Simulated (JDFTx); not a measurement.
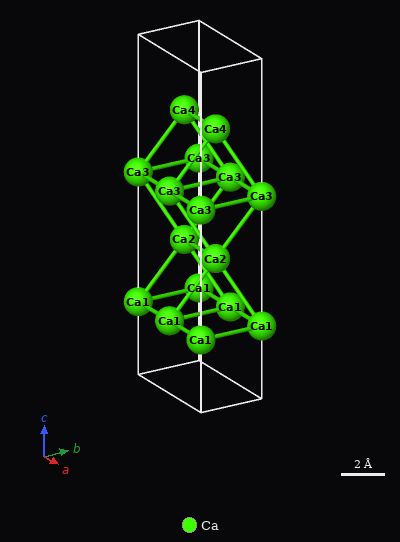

**Figure 1.** The structure as given in the input (ball-and-stick view of the 2 × 1 repeat of the cell, with the vacuum cut short, seen slightly off an axis; atoms are numbered from 1 in the order of the input). An atom can appear more than once, as a periodic image. Near neighbours in the periodic cell (some may lie outside the picture): Ca has 6 Ca at 3.81 Å; Ca has 8 Ca at 3.81 Å.

Solvation calculation of Ca

- system: Ca (slab, 4 atoms in the cell)
- method: Kohn-Sham DFT of a periodic cell, PW91, PseudoDojo-SR-PBE-0.5-standard, no spin polarisation (JDFTx 1.7.0 (patched build))

The structure derives from a Materials Project entry.

### Log
```
*************** JDFTx 1.7.0 (patched build) ***************

Input parsed successfully to the following command list (including defaults):
[... the input with its defaults ...]

---------- Setting up symmetries ----------

Found 8 point-group symmetries of the bravais lattice
Found 4 space-group symmetries with basis
Applied RMS atom displacement 2.5e-11 bohrs to make symmetries exact.

---------- Initializing the Grid ----------
R =
[      7.20796     -2.42908            0  ]
[            0      6.78632            0  ]
[            0            0       46.026  ]
unit cell volume = 2251.38
G =
[   0.871701   0.312015         -0  ]
[          0    0.92586          0  ]
[          0         -0   0.136514  ]
Minimum fftbox size, Smin = [  36  36  220  ]
Chosen fftbox size, S = [  36  36  224  ]

---------- Exchange Correlation functional ----------
Initalized PW91 GGA exchange.
Initalized PW91 GGA correlation.

---------- Setting up pseudopotentials ----------
Width of ionic core gaussian charges (only for fluid interactions / plotting) set to 0.33585

Reading pseudopotential file 'pseudo/Ca.upf':
  'Ca' pseudopotential, 'PBE' functional
  Generated using ONCVPSP code by D. R. Hamann
  10 valence electrons, 3 orbitals, 6 projectors, 1001 radial grid points, with lMax = 2
    3S    l: 0   occupation:  2.0   eigenvalue: -1.730591
    3P    l: 1   occupation:  6.0   eigenvalue: -1.029278
    4S    l: 0   occupation:  2.0   eigenvalue: -0.138412
  Core radius for overlap checks: 1.78 bohrs.

Initialized 1 species with 4 total atoms.

Folded 1 k-points by 3x3x1 to 9 k-points.

---------- Setting up k-points, bands, fillings ----------
Reduced to 4 k-points under symmetry.
Computing the number of bands and number of electrons
Reading initial fillings from 'vacuum.fillings'.
nElectrons:  40.000000   nBands: 27   nStates: 4

----- Setting up reduced wavefunction bases (one per k-point) -----
average nbasis = 15939.889 , ideal nbasis = 15932.381

---------- Setting up coulomb interaction ----------
Fluid mode embedding: using embedded box, but periodic Coulomb kernel.
(Fluid response is responsible for (approximate) separation between periodic images.)
Setting up double-sized grid for truncated Coulomb potentials:
R =
[      7.20796     -2.42908            0  ]
[            0      6.78632            0  ]
[            0            0      92.0519  ]
unit cell volume = 4502.77
G =
[   0.871701   0.312015         -0  ]
[          0    0.92586          0  ]
[          0         -0   0.068257  ]
Chosen fftbox size, S = [  36  36  448  ]
Integer grid location selected as the embedding center:
   Grid: [  0  0  112  ]
   Lattice: [  0  0  0.5  ]
   Cartesian: [  0  0  23.013  ]
Constructing Wigner-Seitz cell: 8 faces (6 quadrilaterals, 2 hexagons)
Range-separation parameter for embedded mesh potentials due to point charges: 0.571857 bohrs.

Initializing DFT-D2 calculator for fluid / solvation:
	Ca:  C6:  187.33 Eh-a0^6  R0: 2.785 a0

---------- Setting up ewald sum ----------
Optimum gaussian width for ewald sums = 5.228695 bohr.
Real space sum over 1805 unit cells with max indices [  9  9  2  ]
Reciprocal space sum over 4617 terms with max indices [  4  4  28  ]

---------- Allocating electronic variables ----------
Reading eigenvalues from 'vacuum.eigenvals'.
Initializing wave functions:  reading from 'vacuum.wfns'
----- createFluidSolver() ----- (Fluid-side solver setup)
   Initializing fluid molecule 'H2O'
     Initializing site 'O'
       Electron density: proportional to exp(-r/0.36935)*erfc((r-0.51523)/0.36823) with norm 6.826
       Charge density: gaussian nuclear width 0.478731 with net site charge 0.826
       Polarizability: cuspless exponential with width 0.32 and norm 3.73
       Hard sphere radius: 2.57003 bohrs
       Positions in reference frame:
         [ +0.000000 +0.000000 +0.000000 ]
     Initializing site 'H'
       Electron density: proportional to exp(-r/0.34641)*erfc((r-0)/0.390882) with norm 0.587
       Charge density: gaussian nuclear width 0.377945 with net site charge -0.413
       Polarizability: cuspless exponential with width 0.39 and norm 3.3
       Positions in reference frame:
         [ +0.000000 -1.441945 +1.122523 ]
         [ +0.000000 +1.441945 +1.122523 ]
     Net charge: 0   dipole magnitude: 0.927204
     Initializing spherical shell mfKernel with radius 2.61727 Bohr
     deltaS corrections:
       site 'O': -7.54299
       site 'H': -6.83917
   Initializing fluid molecule 'Na+'
     Initializing site 'Na'
       Electron density: proportional to exp(-r/0.19682)*erfc((r-0.71491)/0.41314) with norm 8.1383
       Charge density: gaussian nuclear width 0.365347 with net site charge -1
       Hard sphere radius: 1.86327 bohrs
       Positions in reference frame:
         [ +0.000000 +0.000000 +0.000000 ]
     Net charge: -1   dipole magnitude: 0
     Initializing gaussian mfKernel with width: 1.55004 Bohr
     deltaS corrections:
       site 'Na': -22.3555
   Initializing fluid molecule 'F-'
     Initializing site 'F'
       Electron density: proportional to exp(-r/0.38886)*erfc((r-0)/0.438782) with norm 8
       Charge density: gaussian nuclear width 0.374796 with net site charge 1
       Hard sphere radius: 2.39995 bohrs
       Positions in reference frame:
         [ +0.000000 +0.000000 +0.000000 ]
     Net charge: 1   dipole magnitude: 0
     Initializing gaussian mfKernel with width: 1.59012 Bohr
     deltaS corrections:
       site 'F': -9.04335

Correction to mu due to finite nuclear width = -0.00629581
   Cavity determined by nc: 0.00142 and sigma: 0.707107
   Nonlocal vdW cavity from gaussian model electron density with norm = 8 and sigma = 0.993594 bohr
   Charge asymmetry in cavity with sensitivity pCavity = 36.5 e-bohr/Eh
   Electrostatic cavity expanded by eta = 1.46 bohrs
   Weighted density cavitation model constrained by Nbulk: 0.0049383 bohr^-3, Pvap: 3.14029 kPa, Rvdw: 2.61727 bohr and sigmaBulk: 4.62e-05 Eh/bohr^2 at T: 298 K.
   Weighted density dispersion model using vdW pair potentials with single solvent site with sqrtC6eff: 0.77 SI.

-------- Electronic minimization -----------
Will mix electronic density at each iteration.
	Linear fluid (dielectric constant: 78.4, screening length: 5.74355 Bohr) occupying 0.661879 of unit cell:	Completed after 18 iterations at
	FillingsUpdate:  mu: -0.094207601  nElectrons: 40.000000
	Linear fluid (dielectric constant: 78.4, screening length: 5.74355 Bohr) occupying 0.666181 of unit cell:	Completed after 21 iterations at
SCF: Cycle:  0   F: -147.667373688114850   dF: +7.656e-04   |Residual|: 4.503e-03   |deigs|: 6.583e-05
	Linear fluid (dielectric constant: 78.4, screening length: 5.74355 Bohr) occupying 0.661189 of unit cell:	Completed after 22 iterations at
	FillingsUpdate:  mu: -0.091719979  nElectrons: 40.000000
	Linear fluid (dielectric constant: 78.4, screening length: 5.74355 Bohr) occupying 0.665162 of unit cell:	Completed after 23 iterations at
SCF: Cycle:  1   F: -147.667750753504549   dF: -3.771e-04   |Residual|: 4.012e-03   |deigs|: 2.498e-03
	Linear fluid (dielectric constant: 78.4, screening length: 5.74355 Bohr) occupying 0.661114 of unit cell:	Completed after 23 iterations at
	FillingsUpdate:  mu: -0.091037197  nElectrons: 40.000000
	Linear fluid (dielectric constant: 78.4, screening length: 5.74355 Bohr) occupying 0.665109 of unit cell:	Completed after 23 iterations at
SCF: Cycle:  2   F: -147.668252138662808   dF: -5.014e-04   |Residual|: 2.571e-03   |deigs|: 7.351e-04
	Linear fluid (dielectric constant: 78.4, screening length: 5.74355 Bohr) occupying 0.660999 of unit cell:	Completed after 21 iterations at
	FillingsUpdate:  mu: -0.089389486  nElectrons: 40.000000
	Linear fluid (dielectric constant: 78.4, screening length: 5.74355 Bohr) occupying 0.664984 of unit cell:	Completed after 20 iterations at
SCF: Cycle:  3   F: -147.668378009047331   dF: -1.259e-04   |Residual|: 1.556e-03   |deigs|: 1.683e-03
	Linear fluid (dielectric constant: 78.4, screening length: 5.74355 Bohr) occupying 0.661082 of unit cell:	Completed after 20 iterations at
	FillingsUpdate:  mu: -0.087051293  nElectrons: 40.000000
	Linear fluid (dielectric constant: 78.4, screening length: 5.74355 Bohr) occupying 0.664765 of unit cell:	Completed after 17 iterations at
SCF: Cycle:  4   F: -147.668445059504819   dF: -6.705e-05   |Residual|: 9.977e-04   |deigs|: 2.323e-03
	Linear fluid (dielectric constant: 78.4, screening length: 5.74355 Bohr) occupying 0.662054 of unit cell:	Completed after 17 iterations at
	FillingsUpdate:  mu: -0.084466588  nElectrons: 40.000000
	Linear fluid (dielectric constant: 78.4, screening length: 5.74355 Bohr) occupying 0.664915 of unit cell:	Completed after 15 iterations at
SCF: Cycle:  5   F: -147.668456520029451   dF: -1.146e-05   |Residual|: 5.724e-04   |deigs|: 2.568e-03
	Linear fluid (dielectric constant: 78.4, screening length: 5.74355 Bohr) occupying 0.663128 of unit cell:	Completed after 15 iterations at
	FillingsUpdate:  mu: -0.083252791  nElectrons: 40.000000
	Linear fluid (dielectric constant: 78.4, screening length: 5.74355 Bohr) occupying 0.664940 of unit cell:	Completed after 17 iterations at
SCF: Cycle:  6   F: -147.668462047557199   dF: -5.528e-06   |Residual|: 4.278e-04   |deigs|: 1.238e-03
	Linear fluid (dielectric constant: 78.4, screening length: 5.74355 Bohr) occupying 0.664607 of unit cell:	Completed after 18 iterations at
	FillingsUpdate:  mu: -0.082585280  nElectrons: 40.000000
	Linear fluid (dielectric constant: 78.4, screening length: 5.74355 Bohr) occupying 0.664845 of unit cell:	Completed after 15 iterations at
SCF: Cycle:  7   F: -147.668466155291696   dF: -4.108e-06   |Residual|: 3.025e-04   |deigs|: 6.922e-04
	Linear fluid (dielectric constant: 78.4, screening length: 5.74355 Bohr) occupying 0.664910 of unit cell:	Completed after 14 iterations at
	FillingsUpdate:  mu: -0.083432691  nElectrons: 40.000000
	Linear fluid (dielectric constant: 78.4, screening length: 5.74355 Bohr) occupying 0.664592 of unit cell:	Completed after 17 iterations at
SCF: Cycle:  8   F: -147.668468837117700   dF: -2.682e-06   |Residual|: 1.909e-04   |deigs|: 8.574e-04
	Linear fluid (dielectric constant: 78.4, screening length: 5.74355 Bohr) occupying 0.664974 of unit cell:	Completed after 18 iterations at
	FillingsUpdate:  mu: -0.083575980  nElectrons: 40.000000
	Linear fluid (dielectric constant: 78.4, screening length: 5.74355 Bohr) occupying 0.664415 of unit cell:	Completed after 10 iterations at
SCF: Cycle:  9   F: -147.668470546820174   dF: -1.710e-06   |Residual|: 1.539e-04   |deigs|: 1.458e-04
	Linear fluid (dielectric constant: 78.4, screening length: 5.74355 Bohr) occupying 0.664430 of unit cell:	Completed after 15 iterations at
	FillingsUpdate:  mu: -0.084025316  nElectrons: 40.000000
	Linear fluid (dielectric constant: 78.4, screening length: 5.74355 Bohr) occupying 0.664381 of unit cell:	Completed after 14 iterations at
[... 59 further cycles ...]
SCF: Cycle: 69   F: -147.668471901044455   dF: +1.825e-08   |Residual|: 2.518e-05   |deigs|: 4.158e-06
	Linear fluid (dielectric constant: 78.4, screening length: 5.74355 Bohr) occupying 0.664394 of unit cell:	Completed after 15 iterations at
	FillingsUpdate:  mu: -0.083728176  nElectrons: 40.000000
	Linear fluid (dielectric constant: 78.4, screening length: 5.74355 Bohr) occupying 0.664390 of unit cell:	Completed after 15 iterations at
SCF: Cycle: 70   F: -147.668471928059347   dF: -2.701e-08   |Residual|: 2.650e-05   |deigs|: 9.405e-06
	Linear fluid (dielectric constant: 78.4, screening length: 5.74355 Bohr) occupying 0.664392 of unit cell:	Completed after 15 iterations at
	FillingsUpdate:  mu: -0.083724857  nElectrons: 40.000000
	Linear fluid (dielectric constant: 78.4, screening length: 5.74355 Bohr) occupying 0.664394 of unit cell:	Completed after 13 iterations at
SCF: Cycle: 71   F: -147.668471952300251   dF: -2.424e-08   |Residual|: 1.094e-05   |deigs|: 5.644e-06
	Linear fluid (dielectric constant: 78.4, screening length: 5.74355 Bohr) occupying 0.664391 of unit cell:	Completed after 12 iterations at
	FillingsUpdate:  mu: -0.083724780  nElectrons: 40.000000
	Linear fluid (dielectric constant: 78.4, screening length: 5.74355 Bohr) occupying 0.664396 of unit cell:	Completed after 8 iterations at
SCF: Cycle: 72   F: -147.668471942289187   dF: +1.001e-08   |Residual|: 1.028e-05   |deigs|: 1.896e-06
	Linear fluid (dielectric constant: 78.4, screening length: 5.74355 Bohr) occupying 0.664392 of unit cell:	Completed after 8 iterations at
	FillingsUpdate:  mu: -0.083729625  nElectrons: 40.000000
	Linear fluid (dielectric constant: 78.4, screening length: 5.74355 Bohr) occupying 0.664398 of unit cell:	Completed after 9 iterations at
SCF: Cycle: 73   F: -147.668471959337495   dF: -1.705e-08   |Residual|: 7.621e-06   |deigs|: 5.147e-06
	Linear fluid (dielectric constant: 78.4, screening length: 5.74355 Bohr) occupying 0.664394 of unit cell:	Completed after 5 iterations at
	FillingsUpdate:  mu: -0.083721337  nElectrons: 40.000000
	Linear fluid (dielectric constant: 78.4, screening length: 5.74355 Bohr) occupying 0.664394 of unit cell:	Completed after 11 iterations at
SCF: Cycle: 74   F: -147.668471938468628   dF: +2.087e-08   |Residual|: 1.453e-05   |deigs|: 8.292e-06
	Linear fluid (dielectric constant: 78.4, screening length: 5.74355 Bohr) occupying 0.664390 of unit cell:	Completed after 12 iterations at
	FillingsUpdate:  mu: -0.083726523  nElectrons: 40.000000
	Linear fluid (dielectric constant: 78.4, screening length: 5.74355 Bohr) occupying 0.664400 of unit cell:	Completed after 12 iterations at
SCF: Cycle: 75   F: -147.668471938239065   dF: +2.296e-10   |Residual|: 1.090e-05   |deigs|: 5.845e-06
	Linear fluid (dielectric constant: 78.4, screening length: 5.74355 Bohr) occupying 0.664396 of unit cell:	Completed after 12 iterations at
	FillingsUpdate:  mu: -0.083732026  nElectrons: 40.000000
	Linear fluid (dielectric constant: 78.4, screening length: 5.74355 Bohr) occupying 0.664394 of unit cell:	Completed after 9 iterations at
SCF: Cycle: 76   F: -147.668471984096328   dF: -4.586e-08   |Residual|: 1.510e-05   |deigs|: 9.210e-06
	Linear fluid (dielectric constant: 78.4, screening length: 5.74355 Bohr) occupying 0.664397 of unit cell:	Completed after 9 iterations at
	FillingsUpdate:  mu: -0.083738730  nElectrons: 40.000000
	Linear fluid (dielectric constant: 78.4, screening length: 5.74355 Bohr) occupying 0.664401 of unit cell:	Completed after 11 iterations at
SCF: Cycle: 77   F: -147.668471984196344   dF: -1.000e-10   |Residual|: 1.326e-05   |deigs|: 7.142e-06
	Linear fluid (dielectric constant: 78.4, screening length: 5.74355 Bohr) occupying 0.664396 of unit cell:	Completed after 11 iterations at
	FillingsUpdate:  mu: -0.083731587  nElectrons: 40.000000
	Linear fluid (dielectric constant: 78.4, screening length: 5.74355 Bohr) occupying 0.664398 of unit cell:	Completed after 12 iterations at
SCF: Cycle: 78   F: -147.668471988810552   dF: -4.614e-09   |Residual|: 1.158e-05   |deigs|: 7.217e-06
SCF: Converged (|Delta E|<1.000000e-08 for 2 iters).

Setting wave functions to eigenvectors of Hamiltonian
Converging empty states (this may take a while):
EmptyStates: None of the convergence criteria satisfied.
|deigs|: 6.333e-05
WARNING: the partial cores' own exchange and correlation, taken off the total, pulls at atoms by up to 2.7e-04 Eh/a0
   and adds -0.004 GPa to the pressure: cores overlap, or the grid is coarse for them. See exc-core.

# Ionic positions in cartesian coordinates:
ion Ca   0.000000000000000  -0.000000000025000  14.172945934700000 0
ion Ca   2.389437614400000   3.393162062425000  20.066303808400004 0
ion Ca   0.000000000000000  -0.000000000025000  25.959661682200004 1
ion Ca   2.389437614400000   3.393162062425000  31.853019555900005 1

# Forces in Cartesian coordinates:
force Ca   0.000000000000000   0.000000000000000   0.000054396791068 0
force Ca   0.000000000000000   0.000000000000000  -0.000213532902159 0
force Ca   0.000000000000000   0.000000000000000   0.000060076322901 1
force Ca  -0.000000000000000   0.000000000000000  -0.000438019427788 1

# Energy components:
   A_diel =        0.0004931808361643
   Eewald =      803.9730153134358943
       EH =      922.5935146121128128
     Eloc =    -1918.1694751273412294
      Enl =       13.2465648388201647
      Exc =      -29.2605221631088916
 Exc_core =        7.2878734334014998
       KE =       52.6625288490642447
  MuShift =        0.0000000000000885
-------------------------------------
     Etot =     -147.6660070627791015
       TS =        0.0024649260314510
-------------------------------------
        F =     -147.6684719888105519

IonicMinimize: Iter:   0  F: -147.668471988810552  |grad|_K:  1.805e-04
IonicMinimize: None of the convergence criteria satisfied after 0 iterations.

#--- Lowdin population analysis ---
# oxidation-state Ca +0.555 +0.509 +0.509 +0.554

Dumping 'neutral.eigStats' ...
	eMin: -1.649249 at state 0 ( [ +0.000000 +0.000000 +0.000000 ] spin 0 )
	HOMO: -0.083758 at state 2 ( [ +0.333333 +0.333333 +0.000000 ] spin 0 )
	mu  : -0.083677
	LUMO: -0.081829 at state 2 ( [ +0.333333 +0.333333 +0.000000 ] spin 0 )
	eMax: -0.017625 at state 3 ( [ +0.333333 -0.333333 +0.000000 ] spin 0 )
	HOMO-LUMO gap: +0.001930
	Optical gap  : +0.001930 at state 2 ( [ +0.333333 +0.333333 +0.000000 ] spin 0 )
WARNING: the last solve of the electrons (or of bands or displaced states from it) ended unconverged.
Done!
```

This output came from the following input.

### The input
```
lattice \
    7.2079558769    -2.4290806481     0.0000000000 \
    0.0000000000     6.7863241249     0.0000000000 \
    0.0000000000     0.0000000000    46.0259654906
coords-type Cartesian
ion Ca     0.0000000000     0.0000000000    14.1729459347 0
ion Ca     2.3894376144     3.3931620624    20.0663038084 0
ion Ca     0.0000000000     0.0000000000    25.9596616822 1
ion Ca     2.3894376144     3.3931620624    31.8530195559 1

ion-species pseudo/Ca.upf
elec-cutoff 28
elec-ex-corr gga-PW91
kpoint-folding 3 3 1
elec-smearing Fermi 0.0018374661
elec-n-bands 27
electronic-SCF nIterations 100 energyDiffThreshold 1e-08
electronic-minimize nIterations 30 energyDiffThreshold 1e-7
coulomb-interaction Slab 001
coulomb-truncation-embed 0.000000 0.000000 23.012983
fluid LinearPCM
pcm-variant CANDLE
fluid-solvent H2O
fluid-cation Na+ 1
fluid-anion F- 1
initial-state vacuum.$VAR
converge-empty-states yes
forces-output-coords Cartesian

dump-name neutral.$VAR
dump End Ecomponents EigStats BandEigs Kpoints Forces State
```

Command:
```bash
jdftx -c 1 -i neutral.in -o neutral.out
```

### Key numbers

| quantity | value |
| --- | --- |
| outcome | converged |
| electrons treated | 40 |
| free energy | −4018.2638 eV |
| Fermi energy | −2.278 eV |
| gap on the k-point mesh | none (metallic) |
| largest force (length of the vector) | 0.023 eV/Å |
| hardware | 1 thread of AMD EPYC (Zen 5), 16 GiB of memory available, shared host |
| wall time | 5.2 min |
| peak memory | 0.32 GiB |

### Remarks

The settings depart from the standard set-up of this series, which can bear on the numbers. Notes on the run: WARNING: the partial cores' own exchange and correlation, taken off the total, pulls at atoms by up to 2.7e-04 Eh/a0; WARNING: the last solve of the electrons (or of bands or displaced states from it) ended unconverged. Points of doubt noted for this run: coarse mesh; forces on coarse density grid.
